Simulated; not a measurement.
# ZnO (zincite): band edges against volume, part 2 of 4

Wanted: the band edges of ZnO (zincite) over a range of volumes.

DFT PBE, scalar-relativistic, plane waves, PAW.

So far, gap on the ground-state mesh (eV): step 2 (run at the given cell) 0.804.

## Step 5: Effective masses, V/V0 1.06

The curvature is taken from levels at small steps around each extremum, in 13 directions and at two step lengths.

Contents of input.yaml:

```yaml
crystal:
  lattice:
    - [3.3046487679, 0.0, 0.0]
    - [-1.6523243839, 2.8619097836, 0.0]
    - [0.0, 0.0, 5.3347841833]
  atoms:
    - { symbol: Zn, position: [0.3333333333, 0.6666666667, 0.4999601466] }
    - { symbol: Zn, position: [0.6666666667, 0.3333333333, -3.98534e-05] }
    - { symbol: O, position: [0.6666666667, 0.3333333333, 0.3790498534] }
    - { symbol: O, position: [0.3333333333, 0.6666666667, 0.8790498534] }
kpoints:
  mp_grid: { grid: [9, 9, 6] }
hamiltonian:
  xc: pbe
scf:
  occupations: { method: gaussian, width: 0.01 }
  n_extra_bands: 10
output:
  eigenvalues: true
  eigenstates:
    kpoints:
      - [0.0, 0.0, 0.0]
      - [0.004207609, -0.002103805, 0.0]
      - [0.0, 0.003643897, 0.0]
      - [0.0, 0.0, 0.006792458]
      - [0.002975229, 0.001089009, 0.0]
      - [0.002975229, -0.004064239, 0.0]
      - [0.002975229, -0.001487615, 0.004802993]
      - [0.002975229, -0.001487615, -0.004802993]
      [... 98 more points cut here ...]
checkpoint:
  read: start.run
  write: ck
  compress: false
  write_wavefunctions: false
  write_every: 100000
```

Run with:

```sh
> dft run input.yaml --threads 4 --pin off --max-ram 8192MiB --backend cpu --events-out ev --progress --plain --runs-dir out
```

Numbers of over 12 decimals in the logs are rounded to 6 here.

Log:

```text
[...]
Crystal: 4 atoms, lattice volume = 50.454 Å³
Basis set: ecut = 420 eV, 989 PW (Γ)
Bands: 28, of which v1, the nominal top of the filled ones, is band 18 counted from 1 (17 counted from 0)
Symmetry: 12 space group operations
[...]
k-points: 48 of 486 (time reversal used)
[...]
SCF iter   2: F=-7773.682655 eV  HF=-7773.682655 eV  |F-HF|=3.45e-9  |Δ(HF+E_count)|=   7.83e-9  Δρ=4.22e-6  dr2=2.22e-9  ethr=2.27e-11  ⟨swp⟩=4.3  Hψ=4038  notcnv=0
SCF 1 converged in 2 iterations: F = -7773.682655 eV  dr2 = 2.22e-9
[...]
SCF converged after 2 iterations
Free energy (F): -7773.682655 eV
[...]
Internal energy: -7773.682655 eV  (E = F + TS)
E sigma→0 (E₀):  -7773.682655 eV
Fermi energy:    6.734285 eV
[...]
--- Band table (eV; the first three rows and the last of 48) ---
  k-point 0: bands = [... 14 lower, 5.6553, 6.3070, 6.3796, 6.3796, 7.0889, 11.4059, 14.3785, 19.0159, ... 6 higher]
  k-point 1: bands = [... 14 lower, 5.7046, 5.7391, 6.3320, 6.3320, 7.7375, 11.1769, 14.5875, 19.0229, ... 6 higher]
  k-point 2: bands = [... 14 lower, 5.8392, 5.8392, 6.2015, 6.2015, 8.7139, 10.5615, 15.2008, 17.5855, ... 6 higher]
  k-point 47: bands = [... 14 lower, 3.8709, 3.8709, 5.2390, 5.2390, 14.0505, 14.0505, 14.3036, 14.3036, ... 6 higher]
```

Elapsed: 4.5 s, on 4 threads of Arm Neoverse V1, shared host; peak memory 0.38 GiB; 17 s of CPU time.

This step gave:

| Property | Result |
| --- | --- |
| gap | 0.7093 eV |
| least direct gap at the extrema | 0.7093 eV |

Principal masses from central differences at 0.008 and 0.03 1/Å; none where several bands meet, where no mass tensor could be fitted or where the gap at the point is too small for a parabola. Band extrema:

| band | point | k1 | k2 | k3 | valleys in the zone | degeneracy | E - E_VBM (eV) | direct gap there (eV) | m1 (m_e) | m2 (m_e) | m3 (m_e) | DOS mass of one valley (m_e) | conductivity mass (m_e) | non-parabolicity (1/eV) |
| --- | --- | --- | --- | --- | --- | --- | --- | --- | --- | --- | --- | --- | --- | --- |
| conduction | Γ | 0 | 0 | 0 | 1 | 1 | 0.7093 | 0.7093 | 0.13 | 0.13 | 0.131 | 0.13 | 0.13 | - |
| valence | Γ | 0 | 0 | 0 | 1 | 2 | 0 | 0.7093 | - | - | - | - | - | - |

Cartesian directions of the cell. Directional masses, by row:

| band | point | branch from the edge | offset from the edge (eV) | m along 100 (m_e) | m along 010 (m_e) | m along 001 (m_e) | m along 110 (m_e) | m along 101 (m_e) | m along 011 (m_e) | m along 111 (m_e) |
| --- | --- | --- | --- | --- | --- | --- | --- | --- | --- | --- |
| conduction | Γ | 1 | 0 | 0.13 | 0.13 | 0.131 | 0.13 | 0.13 | 0.13 | 0.13 |
| valence | Γ | 1 | 0 | 2.74 | 2.74 | 3.04 | 2.74 | 2.88 | 2.88 | 2.83 |
| valence | Γ | 2 | 0 | 0.143 | 0.143 | 3.04 | 0.143 | 0.276 | 0.276 | 0.211 |
| valence | Γ | 3 | 0.0726 | 2.21 | 2.21 | 0.142 | 2.21 | 0.265 | 0.265 | 0.375 |

Band alignment, in eV, zero at the valence-band maximum:

|  | energy (eV) |
| --- | --- |
| conduction Γ | 0.71 |
| valence Γ | 0.00 |
| valence Γ | 0.00 |
| valence Γ | -0.07 |

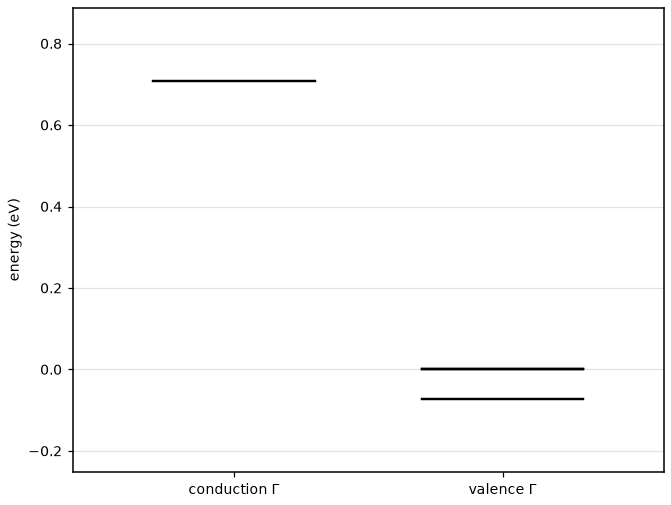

Band alignment.

At V/V0 = 1.06 the gap is 0.71 eV, from Γ to Γ.

## Step 6: Another volume, V/V0 1.03

The next volume of the series.

The cell differs from the one that the last finished run ended in (a 3.305 → 3.281 Å, b 3.305 → 3.281 Å, c 5.335 → 5.257 Å).

Contents of input.yaml:

```yaml
crystal:
  lattice:
    - [3.2814812997, 0.0, 0.0]
    - [-1.6407406499, 2.8418461676, 0.0]
    - [0.0, 0.0, 5.2572540255]
  atoms:
    - { symbol: Zn, position: [0.3333333333, 0.6666666667, 0.4989844644] }
    - { symbol: Zn, position: [0.6666666667, 0.3333333333, -0.0010155356] }
    - { symbol: O, position: [0.6666666667, 0.3333333333, 0.3800255356] }
    - { symbol: O, position: [0.3333333333, 0.6666666667, 0.8800255356] }
kpoints:
  mp_grid: { grid: [9, 9, 6] }
hamiltonian:
  xc: pbe
scf:
  occupations: { method: gaussian, width: 0.02 }
output:
  forces: true
  stress: true
  eigenvalues: true
relax:
  adjacent_minimum: "off"
  f_tol: 0.001
  max_steps: 60
  cell: { stress_tol: 0.02, fix: [volume] }
```

Log:

```text
[...]
Crystal: 4 atoms, lattice volume = 49.026 Å³
Basis set: ecut = 420 eV, 977 PW (Γ), exchange–correlation on 48×48×72 points (8 copies of the dense FFT grid, shifted against one another)
Bands: 22, of which v1, the nominal top of the filled ones, is band 18 counted from 1 (17 counted from 0)
Symmetry: 12 space group operations
[...]
k-points: 48 of 486 (time reversal used)
[...]
--- Relaxed structure (6 steps of the walk, 6 accepted, 2 SCFs on fresh bases) ---
[...]
cell:  # Å, volume = 49.0263 Å³
    - [3.273362, 2.879609437156291e-11, 0]
    - [-1.636681, 2.834815, 0]
    - [0, 0, 5.283366]
  atoms:
    - { symbol: Zn, position: [0.333333, 0.666667, 0.499960] }
    - { symbol: Zn, position: [0.666667, 0.333333, -4.003997285025838e-5] }
    - { symbol: O, position: [0.666667, 0.333333, 0.379050] }
    - { symbol: O, position: [0.333333, 0.666667, 0.879050] }
[key lines of the parts left out:]
SCF converged after 7 iterations
Free energy (F): -7773.692313 eV
Fermi energy:    7.166436 eV
P = ⅓ Tr σ = 0.7412 GPa (7.412 kbar)
```

Elapsed: 12 s, on 4 threads; peak memory 0.41 GiB; 45 s of CPU time.

Step by step:

| step | energy less that of the first step (eV) | largest force component (eV/Å) | pressure (GPa) | volume (Å³) |
| --- | --- | --- | --- | --- |
| 1 | 0.0000 | 0.0028 | 0.73 | 49.03 |
| 2 | -0.0004 | 0.0077 | 0.74 | 49.03 |
| 3 | -0.0005 | 0.0089 | 0.74 | 49.03 |
| 4 | -0.0005 | 0.0035 | 0.74 | 49.03 |
| 5 | -0.0006 | 0.0000 | 0.74 | 49.03 |
| 6* | -0.0005 | 0.0001 | 0.74 | 49.03 |
| 7 | -0.0005 | 0.0000 | 0.74 | 49.03 |
| 8* | -0.0005 | 0.0000 | 0.74 | 49.03 |

Relaxation steps marked * repeat the geometry before them on a plane-wave basis chosen anew for their cell, so energy and pressure can jump there.

The run keeps the 12 symmetry operations that it works with, so distortions that break them were not tested.

| conventional cell, symmetrised | before | after | change |
| --- | --- | --- | --- |
| a (Å) | 3.281 | 3.273 | -0.2 % |
| b (Å) | 3.281 | 3.273 | -0.2 % |
| c (Å) | 5.257 | 5.283 | +0.5 % |
| volume (Å³/atom) | 12.26 | 12.26 | -0.0 % |

The cell shrank by 0.0 % in volume. First to last step the energy falls by 0.000 eV, across changes of basis; the largest move, 0.005 Å, is that of O3 and 3 other atoms alike.

## Step 7: Band mesh and path, V/V0 1.03

Contents of input.yaml:

```yaml
crystal:
  lattice:
    - [3.2733622521, 0.0, 0.0]
    - [-1.6366811261, 2.8348148661, 0.0]
    - [0.0, 0.0, 5.2833659115]
  atoms:
    - { symbol: Zn, position: [0.3333333333, 0.6666666667, 0.49995996] }
    - { symbol: Zn, position: [0.6666666667, 0.3333333333, -4.004e-05] }
    - { symbol: O, position: [0.6666666667, 0.3333333333, 0.37905004] }
    - { symbol: O, position: [0.3333333333, 0.6666666667, 0.87905004] }
kpoints:
  mp_grid: { grid: [9, 9, 6] }
  band_path:
    path:
      - [[0.0, 0.0, 0.0], [0.5, 0.0, 0.0], [0.33333333, 0.33333333, 0.0], [0.0, 0.0, 0.0], [0.0, 0.0, 0.5], [0.5, 0.0, 0.5], [0.33333333, 0.33333333, 0.5], [0.0, 0.0, 0.5]]
      - [[0.5, 0.0, 0.5], [0.5, 0.0, 0.0]]
      - [[0.33333333, 0.33333333, 0.5], [0.33333333, 0.33333333, 0.0]]
    npoints: 8
hamiltonian:
  xc: pbe
scf:
  occupations: { method: gaussian, width: 0.01 }
  n_extra_bands: 10
output:
  eigenvalues: true
  boltztrap: { nscf_kmesh: [18, 18, 8] }
checkpoint:
  read: start.run
  write: ck
  compress: false
  write_wavefunctions: false
  write_every: 100000
```

Log:

```text
[...]
Crystal: 4 atoms, lattice volume = 49.026 Å³
Basis set: ecut = 420 eV, 989 PW (Γ)
Bands: 28, of which v1, the nominal top of the filled ones, is band 18 counted from 1 (17 counted from 0)
Symmetry: 12 space group operations
[...]
k-points: 48 of 486 (time reversal used)
[...]
--- Band table (eV; the first three rows and the last of 48) ---
  k-point 0: bands = [... 14 lower, 6.0335, 6.7091, 6.7901, 6.7901, 7.5424, 11.9256, 14.8854, 19.5751, ... 6 higher]
  k-point 1: bands = [... 14 lower, 6.0854, 6.1475, 6.7407, 6.7407, 8.1881, 11.6898, 15.0992, 19.5807, ... 6 higher]
  k-point 2: bands = [... 14 lower, 6.2259, 6.2259, 6.6048, 6.6048, 9.1774, 11.0595, 15.7200, 18.1322, ... 6 higher]
  k-point 47: bands = [... 14 lower, 4.1951, 4.1951, 5.5954, 5.5954, 14.6267, 14.6267, 14.7602, 14.7602, ... 6 higher]
[key lines of the parts left out:]
SCF converged after 2 iterations
Free energy (F): -7773.692431 eV
Fermi energy:    7.166290 eV
```

Run time: 7.1 s. Hardware: 4 threads; peak memory 0.38 GiB; 27 s of CPU time.

Electronic bands along the path, in eV, zero at the Fermi level of the run; v1 is the highest filled band, c1 the lowest empty one:

| point | v4 | v3 | v2 | v1 | c1 | c2 |
| --- | --- | --- | --- | --- | --- | --- |
| Γ | -1.13 | -0.46 | -0.38 | -0.38 | 0.38 | 4.76 |
| M | -3.11 | -2.53 | -1.62 | -1.17 | 5.29 | 6.47 |
| K | -3.86 | -2.23 | -2.23 | -2.04 | 7.16 | 7.16 |
| Γ | -1.13 | -0.46 | -0.38 | -0.38 | 0.38 | 4.76 |
| A | -0.75 | -0.75 | -0.75 | -0.75 | 3.01 | 3.01 |
| L | -1.81 | -1.81 | -1.70 | -1.70 | 5.29 | 5.29 |
| H | -2.97 | -2.97 | -1.57 | -1.57 | 7.46 | 7.46 |
| A | -0.75 | -0.75 | -0.75 | -0.75 | 3.01 | 3.01 |
| jump to L | -1.81 | -1.81 | -1.70 | -1.70 | 5.29 | 5.29 |
| M | -3.11 | -2.53 | -1.62 | -1.17 | 5.29 | 6.47 |
| jump to H | -2.97 | -2.97 | -1.57 | -1.57 | 7.46 | 7.46 |
| K | -3.86 | -2.23 | -2.23 | -2.04 | 7.16 | 7.16 |

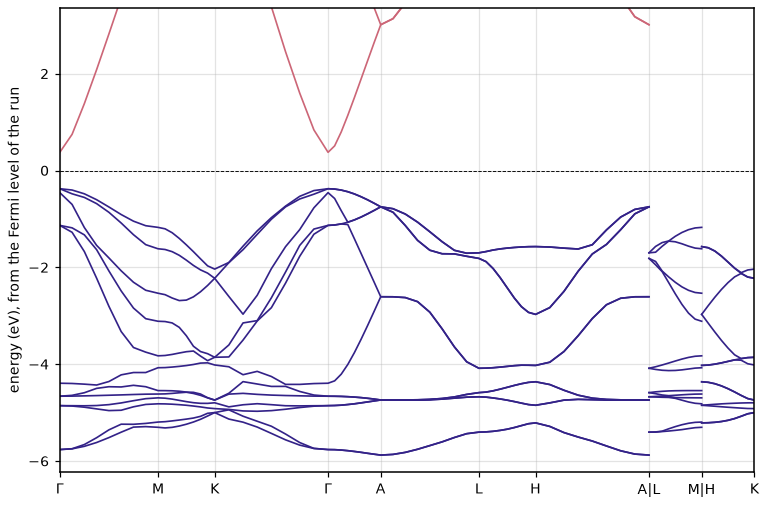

Electronic bands along the path; lines of filled and empty bands in two colours.

On this path the gap is direct, 0.75 eV, with the valence top at Γ and the conduction bottom at Γ.

## Step 8: Effective masses, V/V0 1.03

input.yaml, the sections that differ from step 7:

```yaml
kpoints:
  mp_grid: { grid: [9, 9, 6] }
output:
  eigenvalues: true
  eigenstates:
    kpoints:
      - [0.0, 0.0, 0.0]
      - [0.004167774, -0.002083887, 0.0]
      - [0.0, 0.003609398, 0.0]
      - [0.0, 0.0, 0.00672699]
      - [0.002947061, 0.001078699, 0.0]
      - [0.002947061, -0.004025761, 0.0]
      - [0.002947061, -0.001473531, 0.004756701]
      - [0.002947061, -0.001473531, -0.004756701]
      [... 98 more points cut here ...]
# crystal, hamiltonian, scf, checkpoint: as in step 7
```

Log:

```text
[...]
Crystal: 4 atoms, lattice volume = 49.026 Å³
Basis set: ecut = 420 eV, 989 PW (Γ)
Bands: 28, of which v1, the nominal top of the filled ones, is band 18 counted from 1 (17 counted from 0)
Symmetry: 12 space group operations
[...]
k-points: 48 of 486 (time reversal used)
[...]
--- Band table (eV; the first three rows and the last of 48) ---
  k-point 0: bands = [... 14 lower, 6.0335, 6.7091, 6.7901, 6.7901, 7.5424, 11.9256, 14.8854, 19.5751, ... 6 higher]
  k-point 1: bands = [... 14 lower, 6.0854, 6.1475, 6.7407, 6.7407, 8.1881, 11.6898, 15.0992, 19.5807, ... 6 higher]
  k-point 2: bands = [... 14 lower, 6.2259, 6.2259, 6.6048, 6.6048, 9.1774, 11.0595, 15.7200, 18.1322, ... 6 higher]
  k-point 47: bands = [... 14 lower, 4.1951, 4.1951, 5.5954, 5.5954, 14.6267, 14.6267, 14.7602, 14.7602, ... 6 higher]
[key lines of the parts left out:]
SCF converged after 2 iterations
Free energy (F): -7773.692431 eV
Fermi energy:    7.166290 eV
```

Wall time 4.6 s (4 threads); peak memory 0.38 GiB.

At V/V0 = 1.03 the gap is 0.75 eV, from Γ to Γ, against 0.71 eV (Γ to Γ) at 1.06.

## Step 9: Another volume, V/V0 0.97

The next volume of the series.

The cell differs from the one that the last finished run ended in (a 3.273 → 3.216 Å, b 3.273 → 3.216 Å, c 5.283 → 5.153 Å).

Contents of input.yaml:

```yaml
crystal:
  lattice:
    - [3.2164843071, 0.0, 0.0]
    - [-1.6082421535, 2.7855571208, 0.0]
    - [0.0, 0.0, 5.1531224855]
  atoms:
    - { symbol: Zn, position: [0.3333333333, 0.6666666667, 0.4989844644] }
    - { symbol: Zn, position: [0.6666666667, 0.3333333333, -0.0010155356] }
    - { symbol: O, position: [0.6666666667, 0.3333333333, 0.3800255356] }
    - { symbol: O, position: [0.3333333333, 0.6666666667, 0.8800255356] }
kpoints:
  mp_grid: { grid: [9, 9, 6] }
hamiltonian:
  xc: pbe
scf:
  occupations: { method: gaussian, width: 0.02 }
output:
  forces: true
  stress: true
  eigenvalues: true
relax:
  adjacent_minimum: "off"
  f_tol: 0.001
  max_steps: 60
  cell: { stress_tol: 0.02, fix: [volume] }
```

Log:

```text
[...]
Crystal: 4 atoms, lattice volume = 46.170 Å³
Basis set: ecut = 420 eV, 929 PW (Γ), exchange–correlation on 48×48×72 points (8 copies of the dense FFT grid, shifted against one another)
Bands: 22, of which v1, the nominal top of the filled ones, is band 18 counted from 1 (17 counted from 0)
Symmetry: 12 space group operations
[...]
k-points: 48 of 486 (time reversal used)
[...]
cell:  # Å, volume = 46.1704 Å³
    - [3.208921, -2.8799640330210173e-11, -4.559023714130526e-19]
    - [-1.604461, 2.779007, 2.8055530548006593e-19]
    - [-7.30400193821014e-19, 0, 5.177442]
  atoms:
    - { symbol: Zn, position: [0.333333, 0.666667, 0.499956] }
    - { symbol: Zn, position: [0.666667, 0.333333, -4.428026957572102e-5] }
    - { symbol: O, position: [0.666667, 0.333333, 0.379054] }
    - { symbol: O, position: [0.333333, 0.666667, 0.879054] }
[key lines of the parts left out:]
SCF converged after 6 iterations
Free energy (F): -7773.602781 eV
Fermi energy:    8.116242 eV
P = ⅓ Tr σ = 9.7873 GPa (97.873 kbar)
```

It took 11 s on 4 threads; peak memory 0.41 GiB.

Relaxation path:

| step | energy less that of the first step (eV) | largest force component (eV/Å) | pressure (GPa) | volume (Å³) |
| --- | --- | --- | --- | --- |
| 1 | 0.0000 | 0.0025 | 9.78 | 46.17 |
| 2 | -0.0002 | 0.0060 | 9.78 | 46.17 |
| 3 | -0.0004 | 0.0112 | 9.79 | 46.17 |
| 4 | -0.0004 | 0.0043 | 9.79 | 46.17 |
| 5 | -0.0004 | 0.0000 | 9.79 | 46.17 |
| 6* | -0.0005 | 0.0004 | 9.79 | 46.17 |
| 7 | -0.0005 | 0.0000 | 9.79 | 46.17 |
| 8* | -0.0004 | 0.0000 | 9.79 | 46.17 |

Relaxation steps marked * repeat the geometry before them on a plane-wave basis chosen anew for their cell, so energy and pressure can jump there.

Forces are held to the 12 operations that the run works with; a distortion that breaks them can't arise in this run.

| conventional cell, symmetrised | before | after | change |
| --- | --- | --- | --- |
| a (Å) | 3.216 | 3.209 | -0.2 % |
| b (Å) | 3.216 | 3.209 | -0.2 % |
| c (Å) | 5.153 | 5.177 | +0.5 % |
| volume (Å³/atom) | 11.54 | 11.54 | +0.0 % |

The relaxed structure:

```xyz
4
Lattice="3.2089 0.0000 0.0000 -1.6045 2.7790 0.0000 0.0000 0.0000 5.1774" Properties=species:S:1:pos:R:3 pbc="T T T"
Zn    0.0000    1.8527    2.5885
Zn    1.6045    0.9263   -0.0002
O     1.6045    0.9263    1.9625
O     0.0000    1.8527    4.5513
```

## Step 10: Band mesh and path, V/V0 0.97

Contents of input.yaml:

```yaml
crystal:
  lattice:
    - [3.2089210945, 0.0, 0.0]
    - [-1.6044605472, 2.7790071866, 0.0]
    - [0.0, 0.0, 5.1774422426]
  atoms:
    - { symbol: Zn, position: [0.3333333333, 0.6666666667, 0.4999557197] }
    - { symbol: Zn, position: [0.6666666667, 0.3333333333, -4.42803e-05] }
    - { symbol: O, position: [0.6666666667, 0.3333333333, 0.3790542803] }
    - { symbol: O, position: [0.3333333333, 0.6666666667, 0.8790542803] }
kpoints:
  mp_grid: { grid: [9, 9, 6] }
  band_path:
    path:
      - [[0.0, 0.0, 0.0], [0.5, 0.0, 0.0], [0.33333333, 0.33333333, 0.0], [0.0, 0.0, 0.0], [0.0, 0.0, 0.5], [0.5, 0.0, 0.5], [0.33333333, 0.33333333, 0.5], [0.0, 0.0, 0.5]]
      - [[0.5, 0.0, 0.5], [0.5, 0.0, 0.0]]
      - [[0.33333333, 0.33333333, 0.5], [0.33333333, 0.33333333, 0.0]]
    npoints: 8
hamiltonian:
  xc: pbe
scf:
  occupations: { method: gaussian, width: 0.01 }
  n_extra_bands: 10
output:
  eigenvalues: true
  boltztrap: { nscf_kmesh: [18, 18, 8] }
checkpoint:
  read: start.run
  write: ck
  compress: false
  write_wavefunctions: false
  write_every: 100000
```

Log:

```text
[...]
Crystal: 4 atoms, lattice volume = 46.170 Å³
Basis set: ecut = 420 eV, 917 PW (Γ)
Bands: 28, of which v1, the nominal top of the filled ones, is band 18 counted from 1 (17 counted from 0)
Symmetry: 12 space group operations
[...]
k-points: 48 of 486 (time reversal used)
[...]
--- Band table (eV; the first three rows and the last of 48) ---
  k-point 0: bands = [... 14 lower, 6.8692, 7.5962, 7.6971, 7.6971, 8.5350, 13.0554, 15.9907, 20.7877, ... 6 higher]
  k-point 1: bands = [... 14 lower, 6.9254, 7.0471, 7.6427, 7.6427, 9.1752, 12.8052, 16.2122, 20.7899, ... 6 higher]
  k-point 2: bands = [... 14 lower, 7.0789, 7.0789, 7.4935, 7.4935, 10.1893, 12.1434, 16.8491, 19.3145, ... 6 higher]
  k-point 47: bands = [... 14 lower, 4.9180, 4.9180, 6.3834, 6.3834, 15.7556, 15.7556, 15.8447, 15.8447, ... 6 higher]
[key lines of the parts left out:]
SCF converged after 2 iterations
Free energy (F): -7773.602847 eV
Fermi energy:    8.116105 eV
```

It took 7 s on 4 threads; peak memory 0.38 GiB.

## Step 11: Curvature at the band edges, V/V0 0.97

input.yaml, the sections that differ from step 10:

```yaml
kpoints:
  mp_grid: { grid: [9, 9, 6] }
output:
  eigenvalues: true
  eigenstates:
    kpoints:
      - [0.0, 0.0, 0.0]
      - [0.004085725, -0.002042863, 0.0]
      - [0.0, 0.003538342, 0.0]
      - [0.0, 0.0, 0.006592124]
      - [0.002889044, 0.001057464, 0.0]
      - [0.002889044, -0.003946508, 0.0]
      - [0.002889044, -0.001444522, 0.004661336]
      - [0.002889044, -0.001444522, -0.004661336]
      [... 98 more points cut here ...]
# crystal, hamiltonian, scf, checkpoint: as in step 10
```

Log:

```text
[...]
Crystal: 4 atoms, lattice volume = 46.170 Å³
Basis set: ecut = 420 eV, 917 PW (Γ)
Bands: 28, of which v1, the nominal top of the filled ones, is band 18 counted from 1 (17 counted from 0)
Symmetry: 12 space group operations
[...]
k-points: 48 of 486 (time reversal used)
[...]
--- Band table (eV; the first three rows and the last of 48) ---
  k-point 0: bands = [... 14 lower, 6.8692, 7.5962, 7.6971, 7.6971, 8.5350, 13.0554, 15.9907, 20.7877, ... 6 higher]
  k-point 1: bands = [... 14 lower, 6.9254, 7.0471, 7.6427, 7.6427, 9.1752, 12.8052, 16.2122, 20.7899, ... 6 higher]
  k-point 2: bands = [... 14 lower, 7.0789, 7.0789, 7.4935, 7.4935, 10.1893, 12.1434, 16.8491, 19.3145, ... 6 higher]
  k-point 47: bands = [... 14 lower, 4.9180, 4.9180, 6.3834, 6.3834, 15.7556, 15.7556, 15.8447, 15.8447, ... 6 higher]
[key lines of the parts left out:]
SCF converged after 2 iterations
Free energy (F): -7773.602847 eV
Fermi energy:    8.116105 eV
```

The job ended after 4.3 s (4 threads; peak memory 0.38 GiB).

At V/V0 = 0.97 the gap is 0.84 eV, from Γ to Γ, against 0.75 eV (Γ to Γ) at 1.03.

(Continued in part 3 of 4.)

[Launcher and loader lines and one remark on files are left out of these logs.]

[Logs are printed without paths, hosts, clocks, repeated set-up lines and the standing remarks that a program may print on its own settings, such as how far it seeks lower states.]

[Hosts, paths, dates, database ids (printed as entryN), source tags and the programs' standing remarks are cut or masked in the printed files.]
